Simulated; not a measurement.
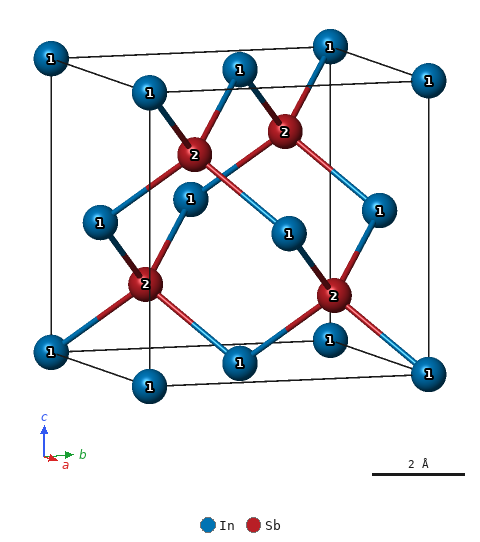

**Figure 1.** The structure (ball-and-stick view of the cell 4 times as large as that of the calculation, set on its symmetry axes, seen slightly off an axis; atoms are numbered from 1 in the order of the input). An atom can appear more than once, as a periodic image. Near neighbours in the periodic cell (some may lie outside the picture): In has 4 Sb at 2.81 Å; Sb has 4 In at 2.81 Å.

**Single-point calculation of InSb**

The run: single-point calculation of InSb (F-43m, 2 atoms in the cell). Method and program: DFT, PBE, plane waves, PAW, no spin polarisation.

The structure derives from an entry of the Crystallography Open Database. Figures and captions count atoms from 1; the log counts them from 0 in places.

Input
```yaml
crystal:
  lattice:
    - [0.0, 3.2391003701, 3.2391003701]
    - [3.2391003701, 0.0, 3.2391003701]
    - [3.2391003701, 3.2391003701, 0.0]
  atoms:
    - { symbol: In, position: [0.0, 0.0, 0.0] }
    - { symbol: Sb, position: [0.75, 0.75, 0.75] }
basis:
  ecutwfc: "400 eV"
  ecutrho_ratio: 4
kpoints:
  mp_grid: { grid: [6, 6, 6] }
hamiltonian:
  xc: pbe
scf:
  occupations: { method: gaussian, width: 0.05 }
  mixing: { algorithm: anderson, beta: 0.3 }
  eigensolver: { kind: davidson }
output:
  forces: true
  stress: true
  write_density: true
  write_potential: true
  elf: true
  volumetric_format: npy
```

Launch command:
```bash
dft run input.yaml --threads 4 --pin off --max-ram 8192MiB --backend cpu --events-out ev --progress --plain --runs-dir out
```

The program's output
```
Warning: basis.ecutwfc = 400 eV is below the records' recommended 420 eV, and the density's cutoff is lower with it unless basis.ecutrho_ratio is high enough to keep the records' density cutoff: compare with a run at a higher cutoff
Warning: basis.ecutrho_ratio = 4 (ecutrho = 1600 eV) is below the records' recommended 1680 eV
Engine: dft, aarch64-unknown-linux-gnu
Pseudopotentials: kind: paw
Pseudopotential: In, paw, valence charge 13, recommended cutoff 420 eV (normal), In.paw
Pseudopotential: Sb, paw, valence charge 15, recommended cutoff 420 eV (normal), Sb.paw
Functional definition: PBE
  parameter kappa = 0.804
  parameter beta = 0.06672455060314922
  exchange = pbe_x(kappa = kappa, mu = beta*pi^2/3)
  correlation = pbe_c(beta = beta)
Crystal: 2 atoms, lattice volume = 67.968 Å³
Basis set: ecut = 400 eV, 1243 PW (Γ), exchange–correlation on 60×60×60 points (8 copies of the dense FFT grid, shifted against one another)
Bands: 18, of which v1, the nominal top of the filled ones, is band 14 counted from 1 (13 counted from 0)
Symmetry: 24 space group operations
Space group: F-43m (ITA 216), of the structure as read, at distance tolerance 4.1e-5 Å
k-points: 16 of 216 (time reversal used)
Non-local potential: In, projectors of the file, l = 0: 2, l = 1: 2, l = 2: 2, l = 3: 2
Non-local potential: Sb, projectors of the file, l = 0: 2, l = 1: 2, l = 2: 2, l = 3: 2
PAW form: soft (Blöchl's): semilocal exchange-correlation on the pseudo side does not see the compensation charge
PAW one-centre angular grid: In, 590 points (default); XC on 64 Gauss nodes
PAW one-centre angular grid: Sb, 590 points (default); XC on 64 Gauss nodes
Initial density: superposition of atomic densities (neutral atoms: chi_scale 0, normalization atom), corrected by the library's trained network
Initial wavefunctions: pseudopotential atomic-orbital guess
Functional: x = pbe(κ = 0.804, μ = 0.2195149727645171), c = pbe(β = 0.06672455060314922)
SCF iter   1: F=—  HF=-12082.518007 eV  |F-HF|=—  |Δ(HF+E_count)|=         —  Δρ=1.64e-3  dr2=4.69e-3  ethr=1.77e-3  ⟨swp⟩=7.4  Hψ=1213  notcnv=0
preconditioner: auto → none  [insulator: Δε(μ)=0.522 eV  Ē_g=14.057 eV  σ=0.050 eV  W_gap=0.67  n_scr=14 (ndim 8)  ℏωp=19.1 eV  f_vac=0.112  D(μ)=0.29/eV (n_scr^D=0)  ε∞_Penn≈2.8]
SCF iter   2: F=—  HF=-12082.517805 eV  |F-HF|=—  |Δ(HF+E_count)|=   2.01e-4  Δρ=7.44e-4  dr2=8.17e-4  ethr=1.67e-5  ⟨swp⟩=3.8  Hψ=771  notcnv=0  defer=5  κ⁻¹=1.0e0(r=1)
SCF iter   3: F=—  HF=-12082.517951 eV  |F-HF|=—  |Δ(HF+E_count)|=   1.46e-4  Δρ=2.97e-4  dr2=9.24e-5  ethr=2.92e-6  ⟨swp⟩=3.2  Hψ=600  notcnv=0  defer=2  κ⁻¹=3.7e-3(r=2)
iter 4 solved again at ethr=2.62e-8 eV; its pass at ethr=3.30e-7 eV (dr2=7.34e-6 eV) is discarded
SCF iter   4: F=—  HF=-12082.518087 eV  |F-HF|=—  |Δ(HF+E_count)|=   1.36e-4  Δρ=1.11e-4  dr2=7.47e-6  ethr=2.62e-8  ⟨swp⟩=3.2  Hψ=1284  notcnv=0  defer=1  κ⁻¹=3.0e-4(r=3)
SCF iter   5: F=—  HF=-12082.518107 eV  |F-HF|=—  |Δ(HF+E_count)|=   2.04e-5  Δρ=6.47e-5  dr2=1.63e-6  ethr=2.62e-8  ⟨swp⟩=3.1  Hψ=580  notcnv=0  κ⁻¹=6.1e-5(r=4)
SCF iter   6: F=-12082.518112 eV  HF=-12082.518112 eV  |F-HF|=1.38e-7  |Δ(HF+E_count)|=   4.86e-6  Δρ=1.17e-5  dr2=6.43e-8  ethr=5.82e-9  ⟨swp⟩=3.8  Hψ=635  notcnv=0
SCF 1 converged in 6 iterations: F = -12082.518112 eV  dr2 = 6.43e-8
  Residual-converged pass: ⟨swp⟩=7.9  Hψ=1553  notcnv=0  max |occ|·‖R‖ = 9.5e-9 eV (tolerance 1.0e-8 eV)  dr2=6.70e-8  dr2_onsite=5.46e-9  max |Δocc| = 3.7e-10
  greatest PAW one-centre occupation: 0.995 electrons in one spin orbital (limit 2), on the Sb atom at site 1 (counted from 0), in its partial waves of l = 2
SCF converged after 6 iterations
Stability not checked: this state was not tested for a lower state beside it, because the mixer in use, unlike msr1, does not test its closes by its own steps (another_mixer; see scf.mixing.algorithm and scf.lower_state_search)
Free energy (F): -12082.518112 eV
Harris-Foulkes:  -12082.518112 eV  (|F-HF|=1.38e-7)
Internal energy: -12082.517755 eV  (E = F + TS)
E sigma→0 (E₀):  -12082.517933 eV
Entropy (-TS):   -0.000357 eV (-0.179 meV/atom)
Fermi energy:    7.412062 eV
--- Per-component energies (eV) ---
  E_band       = -260.141275
  E_kinetic    = 451.029207
  E_local      = -3200.678262  (includes V_loc(G=0)·N_el)
  E_nonlocal   = 730.100657
  E_hartree    = 1377.688634
  E_xc         = -353.833583
  E_vxc        = -195.723680  (∫ρ·V_xc dr)
  E_paw        = -8731.572118  (= ΣΔE_a)
  E_vpaw       = -800.248839  (= ΣTr[D̂ρ^β])
  E_aug_tail   = 0.000024  (compensation charges beyond the density's cutoff)
  E_ewald      = -2355.252314
  E_smearing   = -0.000357  (= −TS)
  E_closure    = -0.000000  (closes the sum)
  Σ components = -12082.518112   (vs F -12082.518112, Δ=0.00e0)
--- Forces (eV/Å), atoms counted from 1 ---
  atom   1  In    -0.00000000     0.00000000    -0.00000000
  atom   2  Sb     0.00000000     0.00000000    -0.00000000
  max |Σ_I F_I| component: 1.11e-16 eV/Å
--- Stress (GPa, compression-positive) ---
        3.224449       0.000000       0.000000
       -0.000000       3.224449       0.000000
       -0.000000       0.000000       3.224449
  P = ⅓ Tr σ = 3.2244 GPa (32.244 kbar)
--- Band table (eV; the first three rows and the last of 16) ---
  k-point 0: bands = ["-21.1645", "-21.1645", "-21.1645", "-21.1478", "-21.1478", "-7.2056", "-7.2056", "-7.2056", "-7.1210", "-7.1210", "-3.3250", "7.2047", "7.3968", "7.3968", "7.3968", "10.3647", "10.3647", "10.3647"]
  k-point 1: bands = ["-21.1645", "-21.1642", "-21.1642", "-21.1477", "-21.1477", "-7.2180", "-7.2000", "-7.2000", "-7.1215", "-7.1215", "-3.0758", "4.9364", "7.0620", "7.0620", "8.3808", "10.8197", "10.8197", "11.1260"]
  k-point 2: bands = ["-21.1645", "-21.1637", "-21.1637", "-21.1474", "-21.1474", "-7.2421", "-7.1902", "-7.1902", "-7.1210", "-7.1210", "-2.4312", "2.7854", "6.5817", "6.5817", "8.0982", "11.2243", "11.2243", "13.2155"]
  k-point 15: bands = ["-21.1651", "-21.1632", "-21.1623", "-21.1479", "-21.1464", "-7.2783", "-7.1703", "-7.1629", "-7.1337", "-7.1179", "-1.3234", "1.5716", "4.6707", "4.7707", "10.0869", "10.1419", "13.1059", "13.3432"]
```

File rho_z.tsv
```
# z_ang	rho[e/angstrom^3]
# format = dft-planar-average/11
# lattice	0.000000000	3.239100370	3.239100370
# lattice	3.239100370	0.000000000	3.239100370
# lattice	3.239100370	3.239100370	0.000000000
# sites	2
# site	49	0.000000000	0.000000000	0.000000000
# site	51	4.858650555	4.858650555	4.858650555
0.000000	7.475340e-1
0.152693	6.880446e-1
0.305385	5.785784e-1
0.458078	4.465505e-1
0.610771	3.204017e-1
0.763463	2.192106e-1
0.916156	1.496519e-1
1.068849	1.078276e-1
1.221541	8.482314e-2
1.374234	7.293280e-2
1.526927	6.799574e-2
1.679619	6.808572e-2
1.832312	7.232549e-2
1.985005	8.069124e-2
2.137697	9.382609e-2
2.290390	1.130942e-1
2.443082	1.417882e-1
2.595775	1.879232e-1
2.748468	2.661342e-1
2.901160	3.919097e-1
3.053853	5.641223e-1
3.206546	7.472026e-1
3.359238	8.779537e-1
3.511931	9.065565e-1
3.664624	8.394435e-1
3.817316	7.376083e-1
3.970009	6.694205e-1
4.122702	6.646799e-1
4.275394	7.053979e-1
4.428087	7.470795e-1
```

File v_z.tsv
```
# z_ang	v_es[eV]	v_tot[eV]
# format = dft-planar-average/11
# xc	pbe
# density_cutoff_ev	1600
# datasets	In=:simpson_from_first_knot:soft	Sb=:simpson_from_first_knot:soft
# lattice	0.000000000	3.239100370	3.239100370
# lattice	3.239100370	0.000000000	3.239100370
# lattice	3.239100370	3.239100370	0.000000000
# sites	2
# site	49	0.000000000	0.000000000	0.000000000
# site	51	4.858650555	4.858650555	4.858650555
0.000000	5.446199e-1	-1.047073e1
0.152693	1.417200e0	-9.185231e0
0.305385	2.327019e0	-7.747680e0
0.458078	3.319289e0	-6.116641e0
0.610771	4.447213e0	-4.257320e0
0.763463	5.686946e0	-2.238730e0
0.916156	6.952989e0	-2.332191e-1
1.068849	8.108352e0	1.524556e0
1.221541	8.997034e0	2.818039e0
1.374234	9.567215e0	3.590421e0
1.526927	9.900785e0	4.004517e0
1.679619	1.004213e1	4.159955e0
1.832312	9.990220e0	4.020774e0
1.985005	9.727103e0	3.566047e0
2.137697	9.198570e0	2.759441e0
2.290390	8.388236e0	1.581544e0
2.443082	7.388509e0	1.303742e-1
2.595775	6.346879e0	-1.444740e0
2.748468	5.376180e0	-3.008721e0
2.901160	4.522635e0	-4.461211e0
3.053853	3.778165e0	-5.759296e0
3.206546	3.107189e0	-6.913955e0
3.359238	2.426861e0	-8.002979e0
3.511931	1.624541e0	-9.147218e0
3.664624	7.366094e-1	-1.033779e1
3.817316	-7.763895e-2	-1.141105e1
3.970009	-6.615939e-1	-1.216436e1
4.122702	-9.013827e-1	-1.245426e1
4.275394	-7.446574e-1	-1.222878e1
4.428087	-2.233253e-1	-1.153037e1
```

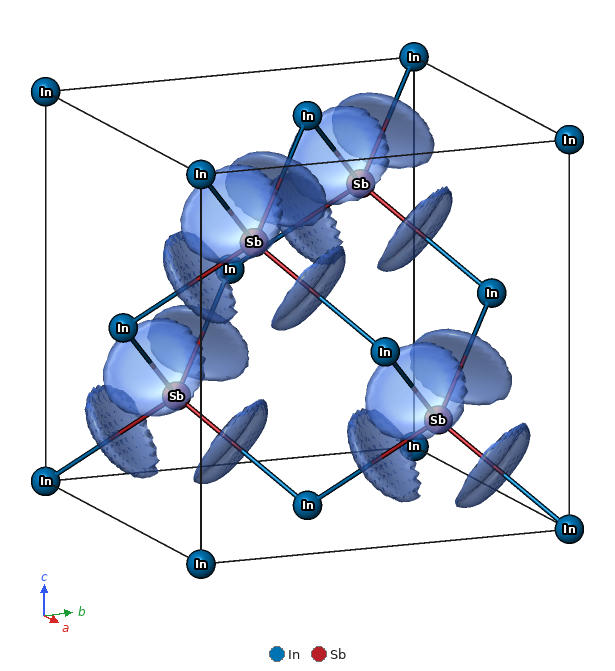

**Figure 2.** Isosurface of the ELF at 0.6 (blue), seen slightly off an axis. Core shells and regions of very low density are left out. Sticks mark near contacts. The outline is the cell set on symmetry axes. Profiles from the grid: In–Sb (2.81 Å): the ELF peaks at about 0.65 between the atoms. The fields are those of the smooth PAW valence density.

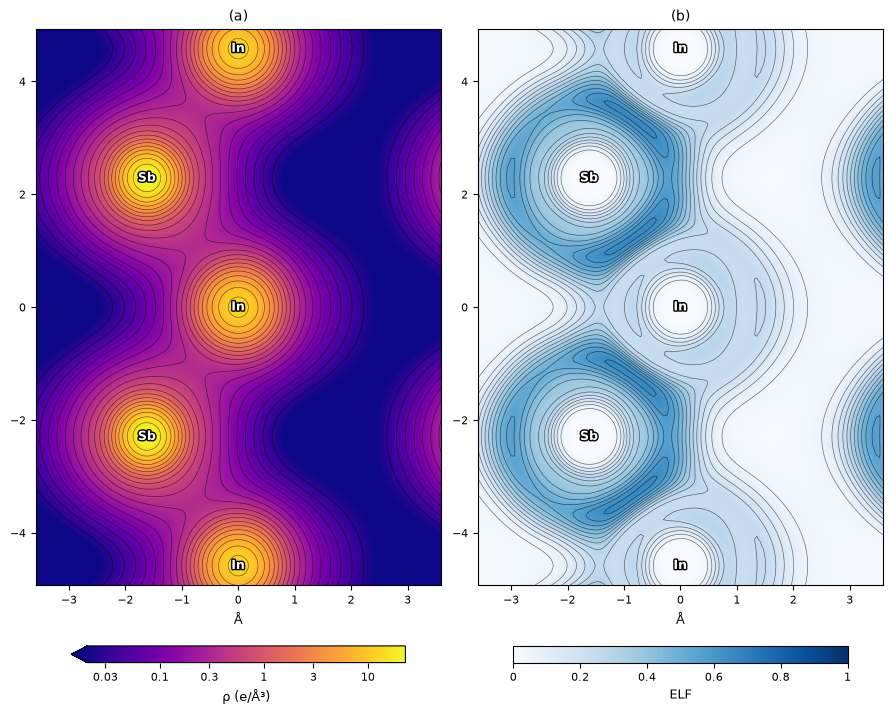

**Figure 3.** (a) valence charge density (pseudo); (b) ELF on the (011) plane of the conventional cell. In–Sb (2.81 Å): the density is about 0.36 e/Å³ at the midpoint; the ELF peaks at about 0.65 between the atoms. Away from the nuclei the density in this plane falls to 0.009 e/Å³ at its lowest.

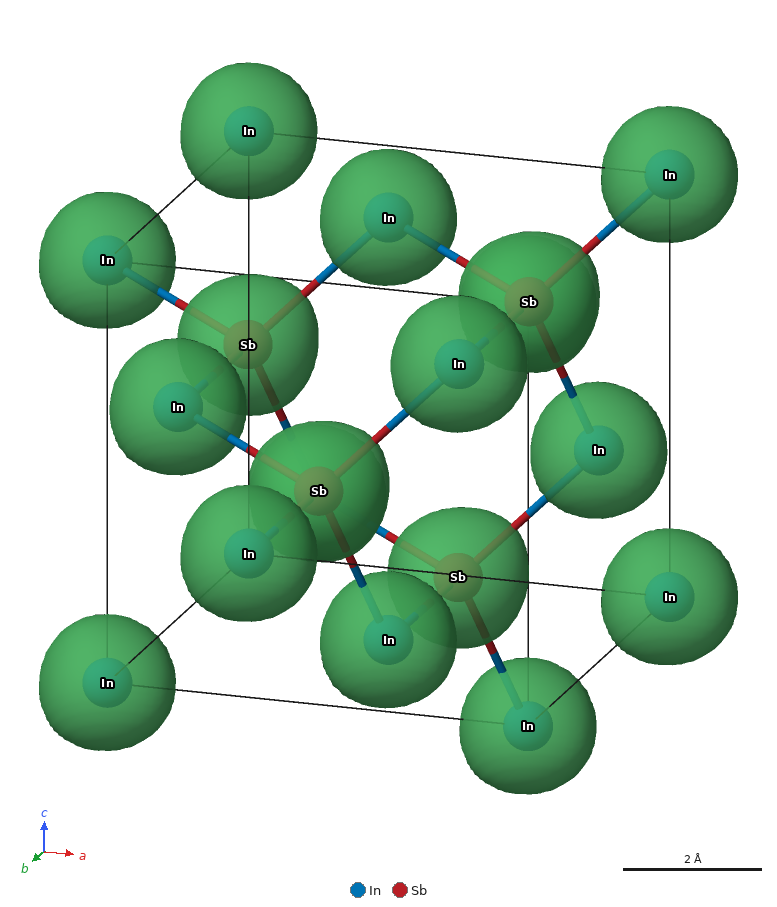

**Figure 4.** Isosurface of the valence electron density at 0.5 e/Å³ (green), seen at an oblique angle. Sticks mark near contacts. The outline is the cell set on symmetry axes. At this value the density breaks into separate islands; it holds about 75 % of the electrons treated as valence (semicore included). It is pinched off along the In–Sb (2.81 Å) contacts. On the grid the lowest density along these lines, outside the cores, is 0.36 e/Å³ (In–Sb, 2.81 Å).

Results in brief

| quantity | value |
| --- | --- |
| outcome | converged |
| space group (tolerance 0.01 Å) | F-43m (216) |
| electrons treated | 28 |
| free energy | −12082.5181 eV |
| Fermi energy | 7.412 eV |
| pressure | 3.22 GPa |
| largest force (length of the vector) | under 0.001 eV/Å |
| hardware | 4 threads of Arm Neoverse V1, 24 GiB of memory available, shared host |
| wall time | 0.92 s (CPU time 3.1 s) |
| peak memory | 0.31 GiB |

Remarks

Settings chosen away from the usual ones: scf.mixing.algorithm = "anderson", scf.mixing.beta = 0.3, scf.eigensolver.kind = "davidson", basis.ecutwfc = "400 eV". Warnings of the run: the cutoff is below the recommended one.
